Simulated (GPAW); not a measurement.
**AlAs: convergence and level of theory in optics**

Settings are changed, step by step, from a base run on AlAs.

Main program and level: GPAW 26.7.0; DFT, PBE, plane-wave PAW (GPAW data sets), scalar-relativistic, RPA, optical limit.

**1. Set-up**

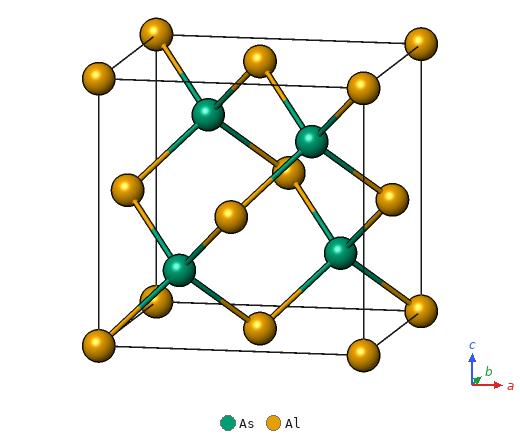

The starting structure, seen slightly off an axis (arsenic teal, aluminium orange). This picture shows the conventional cell, with its axes. Bonds to atoms that aren't drawn are left out. Some periodic images of atoms are drawn too.

Coordinates:

```cif
data_structure
_symmetry_space_group_name_H-M 'F-43m'
_symmetry_Int_Tables_number 216
_cell_length_a 5.6608
_cell_length_b 5.6608
_cell_length_c 5.6608
_cell_angle_alpha 90.000
_cell_angle_beta 90.000
_cell_angle_gamma 90.000
_cell_volume 181.40
loop_
_atom_site_label
_atom_site_type_symbol
_atom_site_symmetry_multiplicity
_atom_site_Wyckoff_symbol
_atom_site_fract_x
_atom_site_fract_y
_atom_site_fract_z
_atom_site_occupancy
As1 As 4 c 0.25000 0.25000 0.25000 1
Al1 Al 4 a 0.00000 0.00000 0.00000 1
```

**2. Ground state**

The self-consistent density comes first; it also tells whether there is a gap, which decides the occupations and the need for a Drude term.

This step: DFT, PBE, plane-wave PAW (GPAW data sets), scalar-relativistic, ground state (GPAW 26.7.0).

Contents of gs.py:

```python
from ase import Atoms
from ase.dft.bandgap import bandgap
from gpaw import GPAW, PW, FermiDirac

atoms = Atoms(['As', 'Al'],
              cell=[[0.000000000000, 2.830400000000, 2.830400000000],
                    [2.830400000000, 0.000000000000, 2.830400000000],
                    [2.830400000000, 2.830400000000, 0.000000000000]],
              scaled_positions=[[0.750000000000, 0.750000000000, 0.750000000000],
                                [0.000000000000, 0.000000000000, 0.000000000000]],
              pbc=[True, True, True])
atoms.calc = GPAW(mode=PW(500), xc='PBE', kpts={'size': (7, 7, 7), 'gamma': True},
                  occupations=FermiDirac(0.05), maxiter=150, txt='gs.txt')
print('energy (eV)', atoms.get_potential_energy())
print('Fermi level (eV)', atoms.calc.get_fermi_level())
print('valence electrons', atoms.calc.get_number_of_electrons())
print('gap (eV)', bandgap(atoms.calc, output=None)[0])
print('direct gap (eV)', bandgap(atoms.calc, direct=True, output=None)[0])
atoms.calc.write('gs.gpw')
```

Command:

```sh
> OMP_NUM_THREADS=1 python gs.py
```

Numbers of over 12 decimals in the logs are rounded to 6 here.

The log of the run:

```text
__  _  _
 | _ |_)|_||  |
 |__||  | ||/\| - 26.7.0

Versions:
  Python: 3.12.14
  ASE:    3.29.0
  Numpy:  2.5.5
  Scipy:  1.18.1
  Libxc:  7.0.0

Input parameters:
  mode=PW(ecut=500.0),
  kpts=MonkhorstPack(size=(7, 7, 7), gamma=True),
  maxiter=150,
  occupations=Occupations(name='fermi-dirac', width=0.05, fixmagmom=False),
  xc=XC(name='PBE')

Diagonalizing LCAO Hamiltonian
Converting LCAO to pw mode

[...]
|          6 |         8.603 |     0.000 |
|          7 |         8.603 |     0.000 |

Gap: 1.542 eV
Transition (v -> c):
  (s=0, k=0, n=3, [0.00, 0.00, 0.00]) -> (s=0, k=16, n=4, [0.43, 0.43, 0.00])
Direct/indirect transitions are different
Direct gap: 2.064 eV
Transition at: (s=0, k=0, n=3, [0.00, 0.00, 0.00])

--- standard output ---
energy (eV) -9.348281
Fermi level (eV) 5.066964
valence electrons 8.0
gap (eV) 1.541863
direct gap (eV) 2.063680
[key lines of the parts left out:]
Converged in 8 steps
Free energy:      -9.348281
dipole moment: (-6.366476, -6.366476, -6.366476)  # |e|*Ang
```

It took 3.8 s on 1 thread of Arm Neoverse V2, shared host; peak memory 0.13 GiB.

This step gave:

| Item | Value |
| --- | --- |
| energy | -9.348 eV |
| Fermi energy | 5.067 eV |
| gap on the k-mesh | 1.542 eV |
| direct gap on the mesh | 2.064 eV |
| electrons | 8 |

There is a gap, 1.54 eV on this mesh (points off the mesh can give less), so no carriers' term is needed.

**3. Bands for the response**

The response needs many more empty bands than the density does.

This step: DFT, PBE, plane-wave PAW (GPAW data sets), scalar-relativistic, bands at fixed density (GPAW 26.7.0).

Contents of nscf.py:

```python
from ase.dft.bandgap import bandgap
from gpaw import GPAW, FermiDirac

calc = GPAW('gs.gpw').fixed_density(kpts={'size': (11, 11, 11), 'gamma': True}, nbands=34, convergence={'bands': 28},
                                    occupations=FermiDirac(0.001), txt='nscf.txt')
print('gap (eV)', bandgap(calc, output=None)[0])
print('direct gap (eV)', bandgap(calc, direct=True, output=None)[0])
print('top band over the Fermi level (eV)', min(calc.get_eigenvalues(kpt=k)[27] for k in range(len(calc.get_ibz_k_points()))) - calc.get_fermi_level())
calc.write('full.gpw', mode='all')
```

Command:

```sh
> OMP_NUM_THREADS=1 python nscf.py
```

The log of the run:

```text
Diagonalizing LCAO Hamiltonian
Converting LCAO to pw mode
convergence criteria:
- Maximum integral of absolute [eigenst]ate change: 4e-08 eV^2 / valence electron
maximum number of iterations: 150

SCF iterations
|iter     |      energy | eigst |  dens |
|iter:   1||             | +3.59 |       |
|iter:   2||             | +1.89 |       |
|iter:   3||             | -0.05 |       |
[...]
|iter:   9||             | -6.46 |       |
|iter:  10||             | -7.07 |       |
|iter:  11||             | -7.62c|       |
SCF steps: 11
  __  _  _
 | _ |_)|_||  |
 |__||  | ||/\| - 26.7.0

Versions:
  Python: 3.12.14
  ASE:    3.29.0
  Numpy:  2.5.5
  Scipy:  1.18.1
  Libxc:  7.0.0

Input parameters:
  mode=PW(ecut=500.0),
  convergence={'bands': 28},
  gpts=array([21, 21, 21]),
  kpts=MonkhorstPack(size=(11, 11, 11), gamma=True),
  maxiter=150,
  nbands=34,
  occupations=Occupations(name='fermi-dirac', width=0.001, fixmagmom=False),
  parallel={},
  xc=XC(name='PBE')

--- standard output ---
gap (eV) 1.476547
direct gap (eV) 2.063680
top band over the Fermi level (eV) 28.703853
```

Run time: 38 s. Hardware: 1 thread; peak memory 0.18 GiB.

Numbers from this step:

| Item | Value |
| --- | --- |
| gap on the k-mesh | 1.477 eV |

**4. Dielectric function, RPA**

Transitions between filled and empty bands, summed over the zone, give the optical response, so mesh, band count and broadening shape it.

The induced potential is part of this response.

This step: DFT, PBE, plane-wave PAW (GPAW data sets), scalar-relativistic, RPA, optical limit (GPAW 26.7.0).

Contents of df.py:

```python
from gpaw.response.df import DielectricFunction

df = DielectricFunction('full.gpw', frequencies={'type': 'nonlinear', 'domega0': 0.03, 'omega2': 8},
                        ecut=60,
                        eta=0.2,
                        nbands=28,
                        txt='df.txt')
for direction in ['x']:
    df.get_dielectric_function(xc='RPA', direction=direction, filename=f'df_{direction}.csv')
```

Command:

```sh
> OMP_NUM_THREADS=1 python df.py
```

The log of the run:

```text
Using integrator: PointIntegrator
NonLinearFrequencyDescriptor(from 0.000 to 47.973 eV, 460 points)
Nonperiodic BCs:  [False False False]
Using integrator: PointIntegrator
NonLinearFrequencyDescriptor(from 0.000 to 47.973 eV, 460 points)
Nonperiodic BCs:  [False False False]

Calculating chi0 body with:
    Ground state adapter containing:
    Number of spins: 1
    Number of kpoints: 1331
    Number of irreducible kpoints: 56
    Number of completely occupied states: 4
    Number of partially occupied states: 4

    Linear response parametrization:
    q_c: [0.0, 0.0, 0.0]
[...]
Calculating chi0 optical extensions with:
    Ground state adapter containing:
    Number of spins: 1
    Number of kpoints: 1331
    Number of irreducible kpoints: 56
    Number of completely occupied states: 4
    Number of partially occupied states: 4

    Linear response parametrization:
    Number of frequency points: 460
    Planewave cutoff: 60.0
    Number of bands: 28
    Number of planewaves: 59
    Broadening (eta): 0.2
Integrating chi0 head and wings.

Symmetries of q_c:
    Direct symmetries (Uq -> q): 24
    Indirect symmetries (TUq -> q): 24
In total 48 allowed symmetries.

56 groups of equivalent kpoints. 95.792637% reduction.

Integral kind: spectral function wings
```

Run time: 4.6 s. Hardware: 1 thread; peak memory 0.27 GiB.

Read-outs, printed or worked out from the files:

```
electronic dielectric constant ε∞, mean over x, y and z (by symmetry where fewer were run) : 8.586
main peak of Im epsilon, first axis                                                        : 4.270 eV
centre of weight of the strongest loss peak in the window                                  : 15.75 eV
```

Values under the direct gap are tails of Lorentzian lines. Table of Im ε, E ∥ x by photon energy; read off at these points:

```
photon energy (eV)  Im ε, E ∥ x
               0.0            0
               2.0         1.03
               4.0         15.7
               4.3         19.8
               6.0         6.29
               8.0         3.12
              10.0         1.74
              12.0        0.697
              14.0        0.399
              16.0        0.287
              18.0        0.208
              20.0        0.170
```

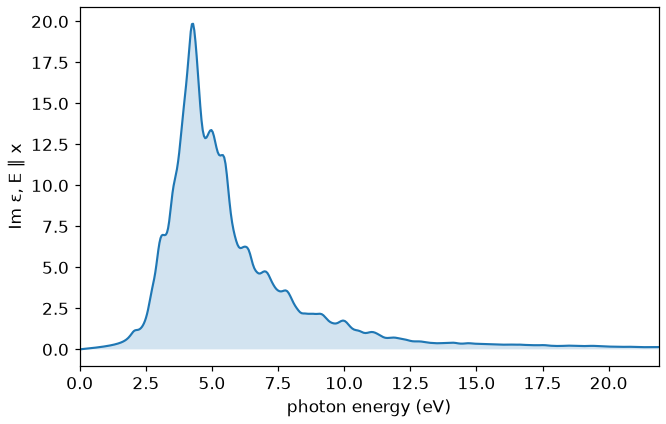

Im ε, E ∥ x, plotted against photon energy.

The Im ε, E ∥ x has its highest peak at 4.29 eV. 

**5. ALDA kernel**

ALDA on top of RPA lets exchange and correlation respond too.

This step: DFT, PBE, plane-wave PAW (GPAW data sets), scalar-relativistic, linear-response TDDFT with the ALDA kernel, optical limit (GPAW 26.7.0).

df.py: that of step 4 with these lines changed.

```diff
@@ -8,2 +8,2 @@
 for direction in ['x']:
-    df.get_dielectric_function(xc='RPA', direction=direction, filename=f'df_{direction}.csv')
+    df.get_dielectric_function(xc='ALDA', direction=direction, filename=f'df_{direction}.csv')
```

Command:

```sh
> OMP_NUM_THREADS=1 python df.py
```

The log of the run:

```text
Using integrator: PointIntegrator
NonLinearFrequencyDescriptor(from 0.000 to 47.973 eV, 460 points)
Nonperiodic BCs:  [False False False]
Using integrator: PointIntegrator
NonLinearFrequencyDescriptor(from 0.000 to 47.973 eV, 460 points)
Nonperiodic BCs:  [False False False]

Calculating chi0 body with:
    Ground state adapter containing:
    Number of spins: 1
    Number of kpoints: 1331
    Number of irreducible kpoints: 56
    Number of completely occupied states: 4
    Number of partially occupied states: 4

    Linear response parametrization:
    q_c: [0.0, 0.0, 0.0]
[...]
Calculating chi0 optical extensions with:
    Ground state adapter containing:
    Number of spins: 1
    Number of kpoints: 1331
    Number of irreducible kpoints: 56
    Number of completely occupied states: 4
    Number of partially occupied states: 4

    Linear response parametrization:
    Number of frequency points: 460
    Planewave cutoff: 60.0
    Number of bands: 28
    Number of planewaves: 59
    Broadening (eta): 0.2
Integrating chi0 head and wings.

Symmetries of q_c:
    Direct symmetries (Uq -> q): 24
    Indirect symmetries (TUq -> q): 24
In total 48 allowed symmetries.

56 groups of equivalent kpoints. 95.792637% reduction.

Integral kind: spectral function wings
```

Run time: 5.7 s. Hardware: 1 thread; peak memory 0.53 GiB.

Numbers from this step:

- electronic dielectric constant ε∞, mean over x, y and z (by symmetry where fewer were run): 9.170
- main peak of Im epsilon, first axis: 4.238 eV
- centre of weight of the strongest loss peak in the window: 15.90 eV

The runs together. The Im ε by photon energy; read off at these points:

```
photon energy (eV)  base run  ALDA kernel
               0.0         0            0
               2.0      1.03         1.14
               4.0      15.7         18.4
               4.2      19.4         21.9
               4.3      19.8         21.6
               6.0      6.29         6.27
               8.0      3.12         2.97
              10.0      1.74         1.63
              12.0     0.697        0.636
              14.0     0.399        0.388
              16.0     0.287        0.276
              18.0     0.208        0.195
              20.0     0.170        0.154
```

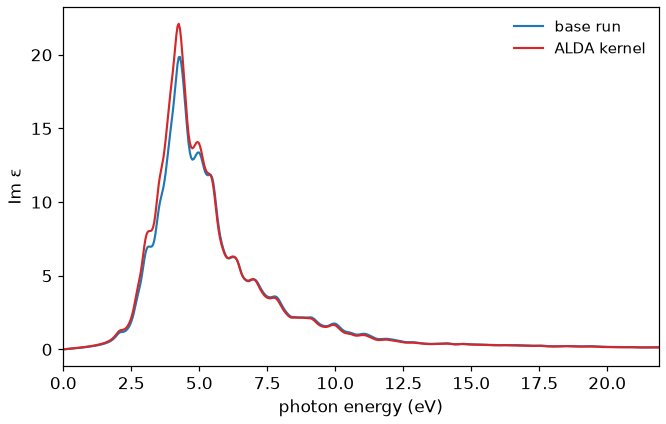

Im ε, plotted against photon energy.

ε∞ goes from 8.59 to 9.17, the main peak goes from 4.27 to 4.24 eV and the centre of weight of the strongest loss peak goes from 15.8 to 15.9 eV, at about the same cost with the bands' step included (this step alone took 5.7 s, against 4.6 s).

**6. Summary of results**

| Quantity | Value |
| --- | --- |
| electronic dielectric constant ε∞, mean over x, y and z (by symmetry where fewer were run) (RPA) | 8.59 |
| main peak of Im epsilon, first axis | 4.27 eV |
| centre of weight of the strongest loss peak in the window, first axis | 15.8 eV |

ε∞ moves in “ALDA kernel” (+7 %). On the mesh the gap is 1.48 eV and the least direct gap 2.06 eV, so on this mesh the band edges lie at different points. In the base spectrum excitons and phonon-assisted transitions are missing; PBE gaps are as a rule too small, which pulls the onset down and ε∞ up. The sum runs over mesh points, so small or evenly spaced maxima can still be ripples of the mesh.

[Machine, clock and banner lines and Python warnings are left out of the logs.]

[Logs are printed without paths, hosts, clocks, repeated set-up lines and the standing remarks that a program may print on its own settings, such as how far it seeks lower states.]

[Hosts, paths, dates, database ids (printed as entryN), source tags and the programs' standing remarks are cut or masked in the printed files.]
